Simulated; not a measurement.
# Geometry relaxation, with input and output: TiSi3 (part 1 of 2)

The run: geometry relaxation of TiSi3 (Pm-3m, 8 atoms in the cell). Method and program: DFT PBEsol, scalar-relativistic, plane waves, PAW, no spin polarisation.

The structure derives from an entry of the Crystallography Open Database. It belongs to a series of runs on one base structure; here: 6 of 8 Ti sites taken by Si, cell and atoms relaxed. Figures and captions count atoms from 1; the log counts them from 0 in places.

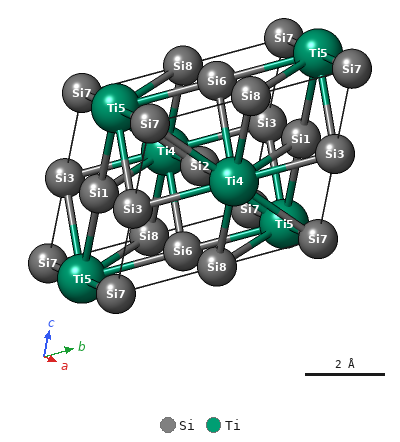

*The starting structure (ball-and-stick view of the cell of the calculation, seen slightly off an axis; atoms are numbered from 1 in the order of the input). An atom can appear more than once, as a periodic image.*

Input file
```yaml
crystal:
  lattice:
    - [0.0, 3.8929718055, -3.8929718055]
    - [3.8929718055, 3.8929718055, 0.0]
    - [3.8929718055, 0.0, -3.8929718055]
  atoms:
    - { symbol: Si, position: [0.5, 0.0, 0.5] }
    - { symbol: Si, position: [0.5, 0.5, 0.5] }
    - { symbol: Si, position: [0.0, 0.0, 0.5] }
    - { symbol: Ti, position: [0.0, 0.5, 0.5] }
    - { symbol: Ti, position: [0.5, 0.0, 0.0] }
    - { symbol: Si, position: [0.5, 0.5, 0.0] }
    - { symbol: Si, position: [0.0, 0.0, 0.0] }
    - { symbol: Si, position: [0.0, 0.5, 0.0] }
basis:
  ecutwfc: 420
kpoints:
  mp_grid: { grid: [8, 8, 8] }
hamiltonian:
  xc: pbesol
scf:
  occupations: { method: gaussian, width: 0.1 }
output:
  forces: true
  stress: true
  eigenvalues: true
relax:
  adjacent_minimum: "off"
  f_tol: 0.015
  max_steps: 60
  cell: { stress_tol: 0.15 }
```

Hardware: 1 thread of AMD EPYC (Zen 5), 32 GiB of memory available, shared host.

Run as:
```bash
dft run input.yaml --threads 1 --pin off --max-ram 2560MiB --backend cpu --events-out ev --progress --plain --runs-dir out
```

Log
```
Engine: dft, x86_64-unknown-linux-gnu
Pseudopotentials: kind: paw
Pseudopotential: Si, paw, valence charge 4, recommended cutoff 420 eV (normal), Si.paw
Pseudopotential: Ti, paw, valence charge 12, recommended cutoff 420 eV (normal), Ti.paw
Functional definition: PBEsol
  exchange = pbesol_x
  correlation = pbesol_c
Crystal: 8 atoms, lattice volume = 117.998 Å³
Basis set: ecut = 420 eV, 2277 PW (Γ), exchange–correlation on 80×80×80 points (8 copies of the dense FFT grid, shifted against one another)
Bands: 32, of which v1, the nominal top of the filled ones, is band 24 counted from 1 (23 counted from 0)
Symmetry: 96 space group operations
Space group: Pm-3m (ITA 221), of the structure as read, at distance tolerance 4.9e-5 Å
k-points: 29 of 512
Non-local potential: Si, projectors of the file, l = 0: 2, l = 1: 2, l = 2: 2
Non-local potential: Ti, projectors of the file, l = 0: 3, l = 1: 2, l = 2: 3, l = 3: 1
PAW form: soft (Blöchl's): semilocal exchange-correlation on the pseudo side does not see the compensation charge
PAW frozen core: Si, regenerated for the run's functional, and the local potential with it (the file was generated under x = pbe(κ = 0.804, μ = 0.2195149727645171), c = pbe(β = 0.06672455060314922))
PAW frozen core: Ti, regenerated for the run's functional, and the local potential with it (the file was generated under x = pbe(κ = 0.804, μ = 0.2195149727645171), c = pbe(β = 0.06672455060314922))
PAW one-centre angular grid: Si, 110 points (default); XC on 64 Gauss nodes
PAW one-centre angular grid: Ti, 590 points (default); XC on 64 Gauss nodes
Initial density: superposition of atomic densities (neutral atoms: chi_scale 0, normalization atom), corrected by the library's trained network
Initial wavefunctions: pseudopotential atomic-orbital guess
Functional: x = pbesol(κ = 0.804, μ = 0.12345679012345678), c = pbesol(β = 0.046)
SCF iter   1: F=—  HF=-8677.840191 eV  |F-HF|=—  |Δ(HF+E_count)|=         —  Δρ=9.97e-3  dr2=1.81e-1  ethr=1.77e-3  ⟨swp⟩=6.8  Hψ=4413  notcnv=0
preconditioner: auto → Kerker (q_TF=auto, 2.348 Å⁻¹)  [metal: Δε(μ)=0.015 eV  Ē_g=6.266 eV  σ=0.100 eV  W_gap=0.08  n_scr=26 (ndim 8)  ℏωp=19.3 eV  f_vac=0.000  D(μ)=4.90/eV (n_scr^D=50)]
SCF iter   2: F=—  HF=-8677.818851 eV  |F-HF|=—  |Δ(HF+E_count)|=   2.13e-2  Δρ=3.96e-3  dr2=3.04e-2  ethr=3.78e-4  ⟨swp⟩=2.1  Hψ=1310  notcnv=0  defer=51
SCF iter   3: F=—  HF=-8677.814435 eV  |F-HF|=—  |Δ(HF+E_count)|=   4.42e-3  Δρ=7.76e-4  dr2=9.43e-4  ethr=6.34e-5  ⟨swp⟩=2.0  Hψ=1059  notcnv=0  defer=51
SCF iter   4: F=—  HF=-8677.814179 eV  |F-HF|=—  |Δ(HF+E_count)|=   2.56e-4  Δρ=1.94e-4  dr2=7.47e-5  ethr=1.97e-6  ⟨swp⟩=2.1  Hψ=1282  notcnv=0  defer=51
SCF iter   5: F=—  HF=-8677.814159 eV  |F-HF|=—  |Δ(HF+E_count)|=   1.95e-5  Δρ=2.60e-5  dr2=4.63e-7  ethr=1.56e-7  ⟨swp⟩=2.0  Hψ=1327  notcnv=0  defer=51
SCF iter   6: F=-8677.814159 eV  HF=-8677.814159 eV  |F-HF|=3.71e-8  |Δ(HF+E_count)|=   9.63e-8  Δρ=5.12e-6  dr2=4.62e-8  ethr=2.08e-10  ⟨swp⟩=9.1  Hψ=3876  notcnv=0
SCF 1 converged in 6 iterations: F = -8677.814159 eV  dr2 = 4.62e-8
  greatest PAW one-centre occupation: 0.999 electrons in one spin orbital (limit 2), on the Ti atom at site 4 (counted from 0), in its partial waves of l = 0
relax step   1: F+E_penalty+E_count = -8677.81415937 eV  Δ(F+E_penalty+E_count) = +0.000e0 eV  max|allowed force component| = 3.146e-28 eV/Å  Δτ_max = 0.0000 Å  P = -7.863 GPa  Ω = 117.998 Å³  (6 SCF iters, dr2 threshold 1.00e-7 eV, accepted)
Crystal: 8 atoms, lattice volume = 109.075 Å³
Basis set: ecut = 420 eV, 2109 PW (Γ), exchange–correlation on 80×80×80 points (8 copies of the dense FFT grid, shifted against one another)
Initial density: handed on by an earlier stage of this run
Initial wavefunctions: those handed on with the density
iter 1 solved again at ethr=1.27e-4 eV; its pass at ethr=3.10e-3 eV (dr2=6.09e-2 eV) is discarded
SCF iter   1: F=—  HF=-8678.041848 eV  |F-HF|=—  |Δ(HF+E_count)|=         —  Δρ=4.91e-3  dr2=5.95e-2  ethr=1.27e-4  ⟨swp⟩=1.0  Hψ=5030  notcnv=0
preconditioner: auto → Kerker (q_TF=auto, 2.379 Å⁻¹)  [metal: Δε(μ)=0.044 eV  Ē_g=6.578 eV  σ=0.100 eV  W_gap=0.24  n_scr=26 (ndim 8)  ℏωp=20.1 eV  f_vac=0.000  D(μ)=4.91/eV (n_scr^D=50)]
SCF iter   2: F=—  HF=-8678.034731 eV  |F-HF|=—  |Δ(HF+E_count)|=   7.12e-3  Δρ=2.43e-3  dr2=1.50e-2  ethr=1.24e-4  ⟨swp⟩=1.0  Hψ=929  notcnv=0
SCF iter   3: F=—  HF=-8678.031448 eV  |F-HF|=—  |Δ(HF+E_count)|=   3.28e-3  Δρ=3.47e-4  dr2=1.87e-4  ethr=3.12e-5  ⟨swp⟩=2.6  Hψ=1306  notcnv=0
SCF iter   4: F=—  HF=-8678.031398 eV  |F-HF|=—  |Δ(HF+E_count)|=   5.08e-5  Δρ=9.38e-5  dr2=1.21e-5  ethr=3.89e-7  ⟨swp⟩=2.1  Hψ=1370  notcnv=0
iter 5 did not close the SCF: its close was put off for the readings that it lacked (scf_convergence_deferred on its scf_iter line)
SCF iter   5: F=-8678.031395 eV  HF=-8678.031395 eV  |F-HF|=1.19e-7  |Δ(HF+E_count)|=   2.08e-6  Δρ=1.27e-5  dr2=2.14e-7  ethr=2.53e-8  ⟨swp⟩=2.0  Hψ=1133  notcnv=0
SCF iter   6: F=-8678.031395 eV  HF=-8678.031395 eV  |F-HF|=2.32e-9  |Δ(HF+E_count)|=   1.67e-8  Δρ=2.49e-6  dr2=6.64e-9  ethr=4.47e-10  ⟨swp⟩=3.5  Hψ=3521  notcnv=0
SCF 2 converged in 6 iterations: F = -8678.031395 eV  dr2 = 6.64e-9
relax step   2: F+E_penalty+E_count = -8678.03139546 eV  Δ(F+E_penalty+E_count) = -2.172e-1 eV  max|allowed force component| = 2.166e-29 eV/Å  Δτ_max = 0.0000 Å  P = +0.757 GPa  Ω = 109.075 Å³  energy of the carried Pulay correction = +1.886e-3 eV  (6 SCF iters, dr2 threshold 8.00e-7 eV, accepted)
Crystal: 8 atoms, lattice volume = 109.804 Å³
iter 1 solved again at ethr=1.30e-6 eV; its pass at ethr=3.10e-3 eV (dr2=6.24e-4 eV) is discarded
SCF iter   1: F=—  HF=-8678.032808 eV  |F-HF|=—  |Δ(HF+E_count)|=         —  Δρ=4.50e-4  dr2=4.95e-4  ethr=1.30e-6  ⟨swp⟩=2.4  Hψ=4614  notcnv=0
preconditioner: auto → Kerker (q_TF=auto, 2.377 Å⁻¹)  [metal: Δε(μ)=0.019 eV  Ē_g=6.567 eV  σ=0.100 eV  W_gap=0.11  n_scr=26 (ndim 8)  ℏωp=20.0 eV  f_vac=0.000  D(μ)=4.65/eV (n_scr^D=50)]
SCF iter   2: F=—  HF=-8678.032754 eV  |F-HF|=—  |Δ(HF+E_count)|=   5.37e-5  Δρ=2.12e-4  dr2=1.13e-4  ethr=1.03e-6  ⟨swp⟩=1.1  Hψ=931  notcnv=0
SCF iter   3: F=—  HF=-8678.032728 eV  |F-HF|=—  |Δ(HF+E_count)|=   2.63e-5  Δρ=3.78e-5  dr2=2.90e-6  ethr=2.36e-7  ⟨swp⟩=2.4  Hψ=1284  notcnv=0
iter 4 did not close the SCF: its close was put off for the readings that it lacked (scf_convergence_deferred on its scf_iter line)
SCF iter   4: F=-8678.032727 eV  HF=-8678.032727 eV  |F-HF|=1.46e-7  |Δ(HF+E_count)|=   8.75e-7  Δρ=1.14e-5  dr2=1.87e-7  ethr=6.03e-9  ⟨swp⟩=2.0  Hψ=1324  notcnv=0
iter 5 did not close the SCF: its close was put off for the readings that it lacked (scf_convergence_deferred on its scf_iter line)
SCF iter   5: F=-8678.032727 eV  HF=-8678.032727 eV  |F-HF|=2.38e-10  |Δ(HF+E_count)|=   2.95e-8  Δρ=9.61e-7  dr2=9.04e-10  ethr=3.89e-10  ⟨swp⟩=2.0  Hψ=1128  notcnv=0
SCF iter   6: F=-8678.032727 eV  HF=-8678.032727 eV  |F-HF|=1.09e-11  |Δ(HF+E_count)|=  1.04e-10  Δρ=2.37e-7  dr2=5.39e-11  ethr=1.88e-12  ⟨swp⟩=1.2  Hψ=2585  notcnv=0
SCF 3 converged in 6 iterations: F = -8678.032727 eV  dr2 = 5.39e-11
relax step   3: F+E_penalty+E_count = -8678.03272719 eV  Δ(F+E_penalty+E_count) = -1.332e-3 eV  max|allowed force component| = 3.104e-28 eV/Å  Δτ_max = 0.0000 Å  P = -0.097 GPa  Ω = 109.804 Å³  energy of the carried Pulay correction = +1.727e-3 eV  (6 SCF iters, dr2 threshold 8.00e-7 eV, accepted)
Basis set: ecut = 420 eV, 2109 PW (Γ), exchange–correlation on 72×72×72 points (8 copies of the dense FFT grid, shifted against one another)
Initial wavefunctions: pseudopotential atomic-orbital guess (no wavefunctions were taken with the density)
iter 1 solved again at ethr=4.66e-7 eV; its pass at ethr=3.10e-3 eV (dr2=2.24e-4 eV) is discarded
SCF iter   1: F=—  HF=-8678.031555 eV  |F-HF|=—  |Δ(HF+E_count)|=         —  Δρ=4.53e-5  dr2=2.68e-7  ethr=4.66e-7  ⟨swp⟩=2.9  Hψ=6495  notcnv=0
eigensolver tolerance schedule: the retry pair's looser diagonalisation over-reported the residual by 834.86 of it (diagonalisation noise at 0.14 of the residual, at the tolerance the schedule requests for it); recorded, not acted on — ethr = c·dr2/N_el stays at c = 1.0e-1
preconditioner: auto → Kerker (q_TF=auto, 2.377 Å⁻¹)  [metal: Δε(μ)=0.019 eV  Ē_g=6.564 eV  σ=0.100 eV  W_gap=0.10  n_scr=26 (ndim 8)  ℏωp=20.0 eV  f_vac=0.000  D(μ)=4.67/eV (n_scr^D=50)]
SCF iter   2: F=—  HF=-8678.031553 eV  |F-HF|=—  |Δ(HF+E_count)|=   1.91e-6  Δρ=2.35e-5  dr2=6.07e-8  ethr=5.57e-10  ⟨swp⟩=2.6  Hψ=1491  notcnv=0
SCF iter   3: F=—  HF=-8678.031553 eV  |F-HF|=—  |Δ(HF+E_count)|=   1.46e-7  Δρ=2.01e-6  dr2=1.52e-9  ethr=1.26e-10  ⟨swp⟩=2.0  Hψ=1597  notcnv=0
iter 4 did not close the SCF: its close was put off for the readings that it lacked (scf_convergence_deferred on its scf_iter line)
SCF iter   4: F=-8678.031553 eV  HF=-8678.031553 eV  |F-HF|=3.64e-11  |Δ(HF+E_count)|=  6.24e-10  Δρ=2.13e-7  dr2=5.05e-11  ethr=3.17e-12  ⟨swp⟩=2.3  Hψ=1116  notcnv=0
iter 5 did not close the SCF: its close was put off for the readings that it lacked (scf_convergence_deferred on its scf_iter line)
SCF iter   5: F=-8678.031553 eV  HF=-8678.031553 eV  |F-HF|=1.82e-12  |Δ(HF+E_count)|=  7.28e-12  Δρ=3.60e-8  dr2=1.94e-12  ethr=1.00e-12  ⟨swp⟩=1.0  Hψ=928  notcnv=0
iter 6 did not close the SCF: its close was put off for the readings that it lacked (scf_convergence_deferred on its scf_iter line)
SCF iter   6: F=-8678.031553 eV  HF=-8678.031553 eV  |F-HF|=0.00e0  |Δ(HF+E_count)|=    0.00e0  Δρ=4.89e-9  dr2=3.23e-14  ethr=1.00e-12  ⟨swp⟩=1.0  Hψ=928  notcnv=0
iter 7 did not close the SCF: its close was put off for the readings that it lacked (scf_convergence_deferred on its scf_iter line)
SCF iter   7: F=-8678.031553 eV  HF=-8678.031553 eV  |F-HF|=0.00e0  |Δ(HF+E_count)|=    0.00e0  Δρ=1.29e-9  dr2=3.32e-15  ethr=1.00e-12  ⟨swp⟩=1.0  Hψ=928  notcnv=0
SCF iter   8: F=-8678.031553 eV  HF=-8678.031553 eV  |F-HF|=1.82e-12  |Δ(HF+E_count)|=  1.82e-12  Δρ=3.15e-10  dr2=1.83e-16  ethr=1.00e-12  ⟨swp⟩=1.1  Hψ=1987  notcnv=0
SCF 4 converged in 8 iterations: F = -8678.031553 eV  dr2 = 1.83e-16
relax step   4: F+E_penalty+E_count = -8678.03155291 eV  Δ(F+E_penalty+E_count) = +1.174e-3 eV  max|allowed force component| = 1.732e-28 eV/Å  Δτ_max = 0.0000 Å  P = -0.116 GPa  Ω = 109.804 Å³  stress off target by 1.16e-1 GPa  SCF on the basis re-selected at this cell (its energy is not comparable with the rows above)  (8 SCF iters)
```

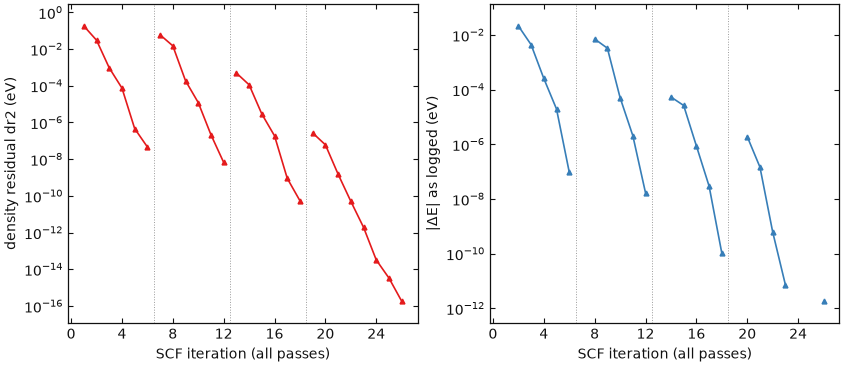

*Convergence of the self-consistent field: density residual dr2 and size of the energy change against the SCF iteration. The dotted lines part the SCF passes of the relaxation: geometry steps, rejected trials and re-solves on a re-selected basis.*

The passes take 6, 6, 6 and 8 iterations.

Timing: the PBEsol cell relaxation behind this (8 atoms in its input) needed 8.9 s of wall time on one thread of AMD EPYC 9R45 (Zen 5). The machine was shared, and the program was a development build.
